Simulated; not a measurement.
# GaN (Fm-3m): heat capacity C_V against temperature, fitted and tested on a withheld row

System: GaN (Fm-3m), 1 Ga and 1 N in the cell. Cell as run: a = 2.955, b = 2.955, c = 2.955 Å, angles 60.0, 60.0, 60.0°, 2 atoms. From the study “GaN (Fm-3m): from the cell to its phonons”.

Method: DFT LDA, scalar-relativistic, plane waves, norm-conserving pseudopotentials. Settings shared by all rows: cutoff 1142.88 eV, 12×12×12 k-mesh, 4×4×4 q-mesh, fixed occupations, PAW set nc. Without the field, the optical modes at Γ form one degenerate level at 249 cm⁻¹. With the macroscopic field of the longitudinal modes the top of the zone-centre spectrum lies at 659 cm⁻¹, against 249 cm⁻¹ without it. These are harmonic frequencies at zero temperature: anharmonic shifts, linewidths and thermal expansion are left out.

Harmonic thermodynamic functions per atom, from the density of states. Interpolated from a 4×4×4 q mesh.

Computed values, one withheld:

| temperature (K) | heat capacity C_V (J/mol-atom/K) |
| --- | --- |
| 0 | 0.00 |
| 50 | 2.10 |
| 100 | 8.20 |
| 200 | 16.18 |
| 300 | 19.97 |
| 400 | 21.84 |
| 500 | 22.85 |
| 600 | 23.44 |
| 700 | 23.82 |
| 800 | 24.07 |
| 900 | 24.25 |
| 1000 | ? |

Q: Choose a law, fit it, and give the withheld heat capacity C_V (temperature = 1000 K).

**Law.** At high temperature the harmonic heat capacity approaches 3R as C_V = 3R (1 − Θ²/20T² + b/T⁴), a parabola in 1/T², with Θ the second-moment Debye temperature. Only rows above 0.85 × 3R are used. In symbols, C_V = c0 + c1 w + c2 w², w = 10⁴/T², with heat capacity C_V in J/mol-atom/K.

**Fit.** Least squares on 6 rows gives c0 = 24.9313, c1 = -56.8624 and c2 = 118.608.

| temperature (K) | w | computed | fit | computed − fit |
| --- | --- | --- | --- | --- |
| 400 | 0.0625 | 21.84 | 21.841 | -0.001 |
| 500 | 0.04 | 22.85 | 22.847 | 0.003 |
| 600 | 0.027778 | 23.44 | 23.443 | -0.003 |
| 700 | 0.020408 | 23.82 | 23.820 | 0.000 |
| 800 | 0.015625 | 24.07 | 24.072 | -0.002 |
| 900 | 0.012346 | 24.25 | 24.247 | 0.003 |

The intercept, 24.93, stands against 3R = 24.94 J/(mol K). From the linear term, Θ = √(−20 × 10⁴ c1 / c0) = 675 K.

**Prediction.** At temperature = 1000 K, w = 0.01, so the law predicts 24.375 J/mol-atom/K. The computed value is 24.38 J/mol-atom/K, within one unit of its last digit of the prediction. The row lies beyond the fitted rows, so this is an extrapolation. The miss is of the size of the rounding of the printed values.

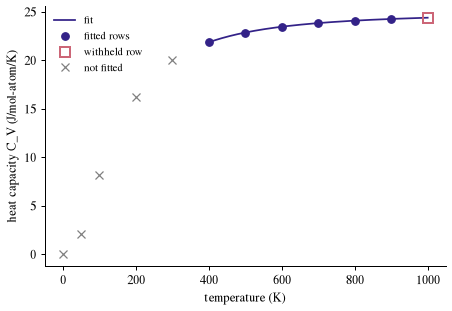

The rows, the fitted law and the withheld row.

The run (DFPT phonons, LDA, GaN, 2 atoms, k-mesh 12×12×12, cutoff 1142.9 eV, q-mesh 4×4×4) took 3.6 min on 4 threads of Arm Neoverse V1, shared host.

[Hosts, paths, dates, database ids (printed as entryN), source tags and the programs' standing remarks are cut or masked in the printed files.]
